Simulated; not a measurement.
# H_i (antibonding, by P) in BP (F-43m): charge-transition levels and formation energies

Wanted: the transition levels of a hydrogen interstitial in BP (F-43m), from a cell of 54 host atoms with 1 H put in.

Calculated with an electronic-structure code; place-levels on r2SCAN runs: charge-transition levels and formation energies with image-charge correction and potential alignment at the atomic sites; PAW set soft_1.

### Step 1. The structure

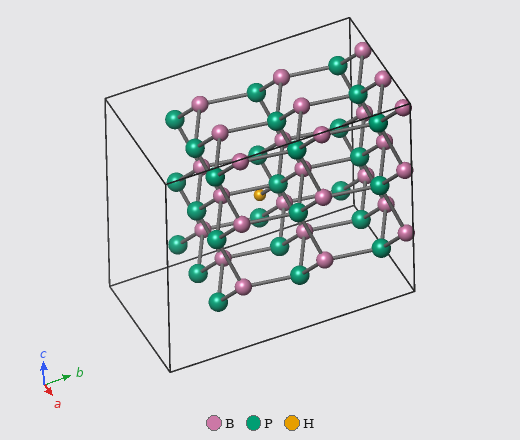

The cell as given, from a free direction (boron pink, phosphorus teal, hydrogen orange).

The cell holds 55 atoms: 27 B, 27 P and 1 H. Cell: a = 9.767 Å, b = 9.767 Å, c = 9.767 Å, α = 60.0°, β = 60.0°, γ = 60.0°. It derives from BP (space group F-43m). Nearest the centre at fractional (0.189, 0.523, 0.523): H55 at 0.00 Å, P10 at 1.45 Å, B17 at 2.04 Å, B33 at 2.04 Å, B29 at 2.04 Å, P46 at 2.23 Å, P8 at 2.23 Å, P4 at 2.23 Å.

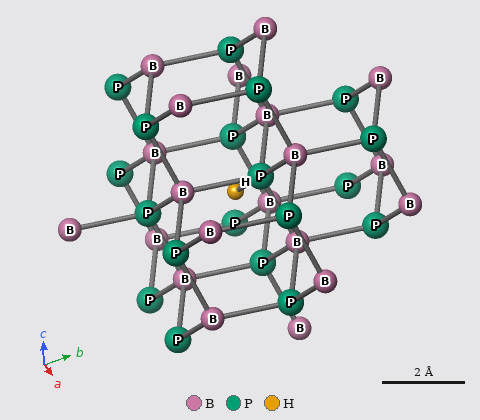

The atoms within 5 Å of the centre.

Coordinates:

```xyz
55
Lattice="0.0000 6.9066 6.9066 6.9066 0.0000 6.9066 6.9066 6.9066 0.0000" Properties=species:S:1:pos:R:3 pbc="T T T"
B     0.0000    0.0000    0.0000
P     3.4533    3.4533    3.4533
B     2.3022    2.3022    0.0000
P     5.7555    5.7555    3.4533
B     4.6044    4.6044    0.0000
P     8.0577    8.0577    3.4533
B     2.3022    0.0000    2.3022
P     5.7555    3.4533    5.7555
B     4.6044    2.3022    2.3022
P     8.0577    5.7555    5.7555
B     6.9066    4.6044    2.3022
P    10.3599    8.0577    5.7555
B     4.6044    0.0000    4.6044
P     8.0577    3.4533    8.0577
B     6.9066    2.3022    4.6044
P    10.3599    5.7555    8.0577
B     9.2088    4.6044    4.6044
P    12.6621    8.0577    8.0577
B     0.0000    2.3022    2.3022
P     3.4533    5.7555    5.7555
B     2.3022    4.6044    2.3022
P     5.7555    8.0577    5.7555
B     4.6044    6.9066    2.3022
P     8.0577   10.3599    5.7555
B     2.3022    2.3022    4.6044
P     5.7555    5.7555    8.0577
B     4.6044    4.6044    4.6044
P     8.0577    8.0577    8.0577
B     6.9066    6.9066    4.6044
P    10.3599   10.3599    8.0577
B     4.6044    2.3022    6.9066
P     8.0577    5.7555   10.3599
B     6.9066    4.6044    6.9066
P    10.3599    8.0577   10.3599
B     9.2088    6.9066    6.9066
P    12.6621   10.3599   10.3599
B     0.0000    4.6044    4.6044
P     3.4533    8.0577    8.0577
B     2.3022    6.9066    4.6044
P     5.7555   10.3599    8.0577
B     4.6044    9.2088    4.6044
P     8.0577   12.6621    8.0577
B     2.3022    4.6044    6.9066
P     5.7555    8.0577   10.3599
B     4.6044    6.9066    6.9066
P     8.0577   10.3599   10.3599
B     6.9066    9.2088    6.9066
P    10.3599   12.6621   10.3599
B     4.6044    4.6044    9.2088
P     8.0577    8.0577   12.6621
B     6.9066    6.9066    9.2088
P    10.3599   10.3599   12.6621
B     9.2088    9.2088    9.2088
P    12.6621   12.6621   12.6621
H     7.2190    4.9167    4.9167
```

The host's dielectric constants go in as inputs: 9.31 for the electrons alone, 9.42 with the ions, computed on the host (DFPT, PBEsol, on the r2SCAN cell), and a cell off the functional's own equilibrium shifts the ionic part.

The relaxed host is scaled by +1.5 % along all axes; the dielectric constants are those of the unstrained host.

The cell's shortest repeat is 9.8 Å.

### Step 2. Charge states

Levels follow from differences of total energies between charge states, each relaxed by itself.

Random displacements of about 0.05 Å break the site symmetry at the start, so that the relaxation can reach a distorted minimum if there is one. Forces are taken on a 2×2×2 shifted mesh. The cell holds 1 electron more than the neutral one, with a uniform background that keeps it neutral on the whole.

The sampling was tested on the host first: at the k-points planned (1x1x1 shifted 0.25 0.25 0.25) its energy lies 0.146 eV an atom from the dense-mesh value, so the final energies take a denser sampling.

One state's input; the others differ in charge, spin, start and seed, and in occupations where the table says so.

qm1.relax/input.yaml

```yaml
crystal:
  lattice:
    - [0.0, 2.30220819, 2.30220819]
    - [2.30220819, 0.0, 2.30220819]
    - [2.30220819, 2.30220819, 0.0]
  atoms:
    - { symbol: B, position: [0.0, 0.0, 0.0] }
    - { symbol: P, position: [0.75, 0.75, 0.75] }
  supercell: [3, 3, 3]
  defects:
    - { interstitial: { symbol: H, position: [0.189277, 0.522611, 0.522611] } }
total_charge: -1
basis:
  ecutwfc: 500
  xc_grid: 2
hamiltonian:
  xc: r2scan
  pseudopotentials: { kind: paw, paw: { folder: soft_1 } }
kpoints:
  mp_grid: { grid: [2, 2, 2], shift: [0.5, 0.5, 0.5] }
scf:
  occupations: { method: fixed }
  max_iter: 80
output:
  forces: true
  charged_corrections: { epsilon: 9.31, static_epsilon: 9.42 }
relax:
  f_tol: 0.02
  max_steps: 80
  random_displacement: { amplitude: 0.05, seed: 9665 }
checkpoint:
  write: "../qm1.relax.run"
  compress: false
  write_wavefunctions: true
  write_every: 100000
```

Launch:

```console
$ dft run input.yaml --threads 4 --pin off --max-ram 7536MiB --backend cpu --events-out ev --progress --plain --runs-dir out
```

The run of this state that the levels use, under r2SCAN:

qm1.point/input.yaml

```yaml
crystal:
  checkpoint: "../qm1.relax.run"
  host: checkpoint
total_charge: -1
basis:
  ecutwfc: 500
  xc_grid: 2
hamiltonian:
  xc: r2scan
  pseudopotentials: { kind: paw, paw: { folder: soft_1 } }
kpoints:
  mp_grid: { grid: [2, 2, 2], shift: [0.5, 0.5, 0.5] }
scf:
  occupations: { method: fixed }
  max_iter: 80
output:
  forces: true
  eigenvalues: true
  charged_corrections:
    epsilon: 9.31
    static_epsilon: 9.42
    defect_position: [0.189277, 0.522611, 0.522611]
  eigenstates: { localisation: true }
  populations: true
  band_densities: [{ bands: [v1, v1] }, { bands: [c1, c1] }]
  write_density: true
  write_potential: true
  volumetric_format: npy
  elf: true
checkpoint:
  read: "../qm1.relax.run"
  write: "../qm1.point.run"
  compress: false
  write_wavefunctions: false
  write_every: 100000
```

Relaxations under r2SCAN at a 2×2×2 shifted mesh; times on 4 threads of Arm Neoverse V1, shared host:

| charge | moment (μB) | occupations | outcome | steps | largest displacement against the far atoms (Å) | time |
| --- | --- | --- | --- | --- | --- | --- |
| −1 | 0 | fixed | converged | 6 | 0.55 | 2.8 min |
| 0 | 1 | fixed | converged | 5 | 0.44 | 6.5 min |
| +1 | 0 | fixed | converged | 15 | 1.15 | 5.9 min |

Single points under r2SCAN at a 2×2×2 shifted mesh; times on 4 threads of Arm Neoverse V1, shared host:

| charge | moment (μB) | occupations | outcome | time |
| --- | --- | --- | --- | --- |
| −1 | 0 | fixed | converged | 30 s |
| 0 | 1 | fixed | converged | 59 s |
| +1 | 0 | fixed | converged | 29 s |

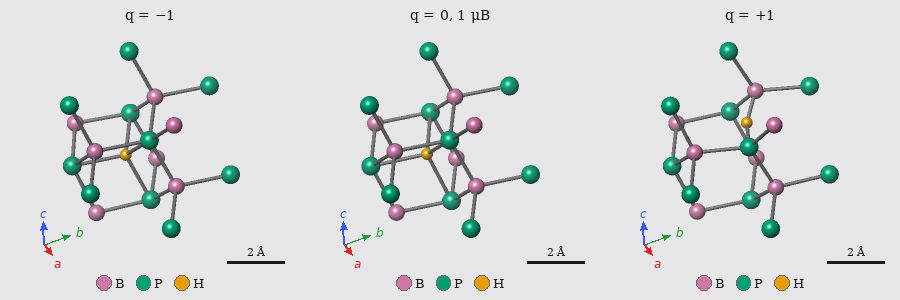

The structures near the centre after relaxation with r2SCAN, by charge.

Distances (Å) from H55 to the nearest atoms after relaxation with r2SCAN:

| charge | moment (μB) | 1. | 2. | 3. | 4. | 5. | 6. |
| --- | --- | --- | --- | --- | --- | --- | --- |
| −1 | 0 | P 1.94 | P 1.95 | P 1.95 | P 1.95 | B 2.32 | B 2.32 |
| 0 | 1 | P 1.88 | P 2.03 | P 2.03 | P 2.04 | B 2.27 | B 2.27 |
| +1 | 0 | B 1.30 | P 1.47 | P 2.26 | B 2.51 | B 2.53 | P 2.66 |

### Step 3. Placing the levels, r2SCAN

A charged cell interacts with its images and the background, and its potential has another zero than the host's. place-levels removes the first by a point-charge model, screened by the static dielectric constant since the ions have relaxed around the charge, and the second by comparing potentials at atoms far from the defect.

The host is a run of the defect-free crystal in the same cutoffs, grids and k-points, so that basis and sampling errors cancel in part in the differences. The host is run in a cell of 2 atoms on a matching mesh. Its band edges are searched through the zone by a band path, so the gap is smaller than, or equal to, that on the mesh. Chemical potentials are energies per atom of H (H2 molecule), run with the same functional and cutoff.

levels.point.yaml

```yaml
host:
  run: host.point.run
states: [qm1.point.run, q0_M1.point.run, qp1.point.run]
geometry_from:
  qm1.point.run: qm1.relax.run
  q0_M1.point.run: q0_M1.relax.run
  qp1.point.run: qp1.relax.run
  host.point.run: host.relax.run
chemical_potentials:
  H:
    energy: -15.945394
    dataset: "<sha256 of the dataset>"
epsilon: 9.31
static_epsilon: 9.42
vertical:
  - { from: qm1.point.run, to: qm1.point_neutral.run }
  - { from: qp1.point.run, to: qp1.point_neutral.run }
```

Launch:

```console
$ dft place-levels levels.point.yaml -- --threads 4 --pin off --max-ram 7536MiB
```

Numbers of over 12 decimals in the logs are rounded to 6 here.

Log:

```text
[... repeated set-up lines and file paths are left out, and long positions are rounded to six places ...]
(+1/0) 1.089 eV above the valence edge, 0.379 eV under the conduction edge; not on the lower envelope
(0/-1) 0.747 eV above the valence edge, 0.722 eV under the conduction edge; not on the lower envelope
(+1/-1) 0.918 eV above the valence edge, 0.551 eV under the conduction edge: charges between them are lowest nowhere
formation energy of charge +1: +1.782 eV with the Fermi level at the valence edge
formation energy of charge 0: +2.871 eV with the Fermi level at the valence edge
formation energy of charge -1: +3.618 eV with the Fermi level at the valence edge
vertical -1 to 0: no energy, since no alignment is typed
  the change from vertical[0].from (qm1.point.run) to vertical[0].to (qm1.point_neutral.run): by its potential at epsilon 9.31 it stands at 0.209 0.542 0.543, with an rms radius of about 2.1 Å (1.2 1.2 1.2 Å across the planes of the cell's vectors); [...]
vertical +1 to 0: no energy, since no alignment is typed
  the change from vertical[1].from (qp1.point.run) to vertical[1].to (qp1.point_neutral.run): by its potential at epsilon 9.31 it stands at 0.261 0.607 0.609, with an rms radius of about 2.7 Å (2.4 0.9 1.0 Å across the planes of the cell's vectors); [...]
  edges by r2scan, gap 1.469 eV; the host is sampled to repeats of 19.53 Å
  the defect's cells are sampled to repeats of 19.53 Å, like sampling
  charge +1: -24772.7322 eV with its correction of +0.274 eV, at epsilon 9.42, aligned at sites: +0.0205 eV, mean over 15 atomic sites at or beyond 4.88 Å from the defect at [0.1893, 0.5226, 0.5226], with -0.001370 for the charge's moments and without [...]
  charge 0: +0.000 eV for its dipole among its images, +0.000 omitted
  charge -1: -24753.6444 eV with its correction of +0.206 eV, at epsilon 9.42, aligned at sites: +0.0479 eV, mean over 15 atomic sites at or beyond 4.88 Å from the defect at [0.1893, 0.5226, 0.5226], with +0.000000 for the charge's moments and without [...]
  of states[2] (qp1.point.run): how wide its charge is, is not read beside other atoms or cores, and a band state would take no correction. [...]
  of states[1] (q0_M1.point.run): stability_check_not_made
  of states[0] (qm1.point.run): its alignment with the host at atomic sites is doubtful: the mean over the far sites moves by +0.0552 eV from their farther parts to their nearer, more than 0.05 eV. [...]
  of vertical[0].to (qm1.point_neutral.run): stability_check_not_made
  of vertical[1].from (qp1.point.run): its displacements don't fall off away from the defect: farther atoms stand 0.01 Å off the host's places. [...]
  of vertical[1].to (qp1.point_neutral.run): its displacements don't fall off away from the defect: farther atoms stand 0.01 Å off the host's places. [...]
```

The job ended after 0.36 s (4 threads of Arm Neoverse V1, shared host).

Levels between the charges placed, in eV above the valence top:

|  | gap (eV) | (+1/0) | (0/−1) |
| --- | --- | --- | --- |
| r2SCAN | 1.47 | 1.09 | 0.75 |

Corrections by state:

| charge | moment (μB) | image terms and alignment (eV) | band filling (eV) | ε used | over the lowest of its charge, as the program ranks them, band filling apart (eV) |
| --- | --- | --- | --- | --- | --- |
| +1 | 0.0 | 0.274 | - | 9.42 | 0.000 |
| 0 | 1.0 | 0.000 | - | - | 0.000 |
| −1 | 0.0 | 0.206 | - | 9.42 | 0.000 |

The charged structures listed were also run neutral, and place-levels reads from each pair, by the potential or the spins, how wide the charge is by which they differ; that can be the carrier of either run.

| charge | rms radius (Å) | spread where it is widest against the cell (Å) | wide from (Å) | reading |
| --- | --- | --- | --- | --- |
| +1 | 2.7 | 2.37 | 1.38 | wide |
| −1 | 2.1 | 1.24 | 1.38 | narrow |

The neutral runs of these pairs need not share the spin of the lowest neutral state, and very wide values only mean spread over the cell.

From the program's caveats on the states, each cut to its opening words:

- charge +1: how wide its charge is, is not read beside other atoms or cores, and a band state would take no correction
- charge +1: its displacements don't fall off away from the defect: farther atoms stand 0.01 Å off the host's places
- charge 0 (1 μB): flagged: stability check not made
- charge −1: its alignment with the host at atomic sites is doubtful: the mean over the far sites moves by +0.0552 eV from their farther parts to their nearer, more than [...]

The host's formation energy from the elements is -0.472 eV per atom at this strain; it sets how far the chemical potentials can move.

Limit set by the element alone; other compounds of these elements are not counted. Chemical potentials from the elements' reference states: B 0.00 eV, P -0.94 eV, H 0.00 eV. Formation energies (B-rich), with the Fermi level at the valence top and at the conduction bottom (gap 1.47 eV):

| charge | at valence top (eV) | at conduction bottom (eV) | correction included (eV) |
| --- | --- | --- | --- |
| +1 | 1.78 | 3.25 | 0.27 |
| 0 | 2.87 | 2.87 | 0.00 |
| −1 | 3.62 | 2.15 | 0.21 |

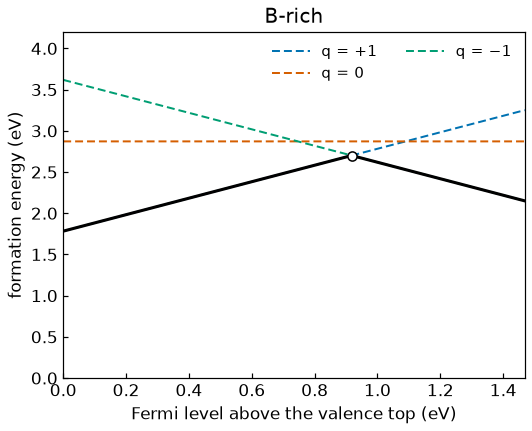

Formation energy against Fermi level; the thick line follows the lowest charge state and circles mark the transition levels.

Limit set by the element alone; other compounds of these elements are not counted. Chemical potentials from the elements' reference states: P 0.00 eV, B -0.94 eV, H 0.00 eV. Formation energies (P-rich), with the Fermi level at the valence top and at the conduction bottom (gap 1.47 eV):

| charge | at valence top (eV) | at conduction bottom (eV) | correction included (eV) |
| --- | --- | --- | --- |
| +1 | 1.78 | 3.25 | 0.27 |
| 0 | 2.87 | 2.87 | 0.00 |
| −1 | 3.62 | 2.15 | 0.21 |

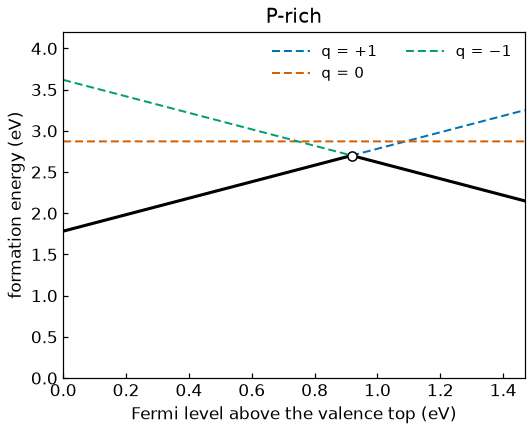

Formation energy against Fermi level; the thick line follows the lowest charge state and circles mark the transition levels.

### Step 4. Results

- gap of the host: 1.47 eV (r2SCAN)
- level (plus 1/0): 1.09 eV above the valence top, not a change between lowest states
- level (0/minus 1): 0.75 eV above the valence top, not a change between lowest states
- level (plus 1/minus 1): 0.92 eV above the valence top
- lowest of the charges placed, just above the valence top (0.02 eV): +1
- lowest of the charges placed, just below the conduction bottom (0.02 eV): −1
- lowest formation energy at mid-gap of the charges run, B-rich: 2.52 eV
- lowest formation energy at mid-gap of the charges run, P-rich: 2.52 eV
- standing of these levels: doubtful, see below

Of the charges placed (−1, 0 and +1), the lowest changes at 0.92 eV (+1/−1) above the valence top, in a gap of 1.47 eV. A neutral run at a charged structure lies 0.19 eV below the neutral state placed. Unless it holds a band carrier, charge 0 isn't at its lowest here, and with that energy the steps would read (+1/0) 0.90 eV and (0/−1) 0.93 eV, which can change which charges are lowest. (+1/−1) passes over charge 0, which lies 0.17 eV above the two there; a lower structure or spin state of it, if missed, would change that. Charges above +1 and below −1 were not placed, so these runs say nothing of levels that involve them. States placed: +1 at 0 μB; 0 at 1 μB; −1 at 0 μB. Other spin states or structures, where not listed, weren't placed. At charge +1 the atom put in ends up to 1.1 Å from its starting place, so the name tells the start alone and the levels can join different sites. H is taken at its element; compounds, which aren't counted here, bound the chemical potentials and would shift these formation energies. The program doubts the alignment of potentials for at least one state, a sign that the cell is small. Keep in mind: r2SCAN makes the gap too small and tends to spread out bound carriers.

[Logs are printed without paths, hosts, clocks, repeated set-up lines and the standing remarks that a program may print on its own settings, such as how far it seeks lower states.]

[Hosts, paths, dates, database ids (printed as entryN), source tags and the programs' standing remarks are cut or masked in the printed files.]

[Where a table of states has a column of steps, it counts the stored structures, which are thinned; the runs took as many ionic steps or more.]

[A defect's name tells the site on which it was built; relaxed atoms can leave that site.]

[For some hosts the program warned that the k-mesh of the response run may be too coarse for force constants and the static dielectric constant; such warnings are not shown here.]
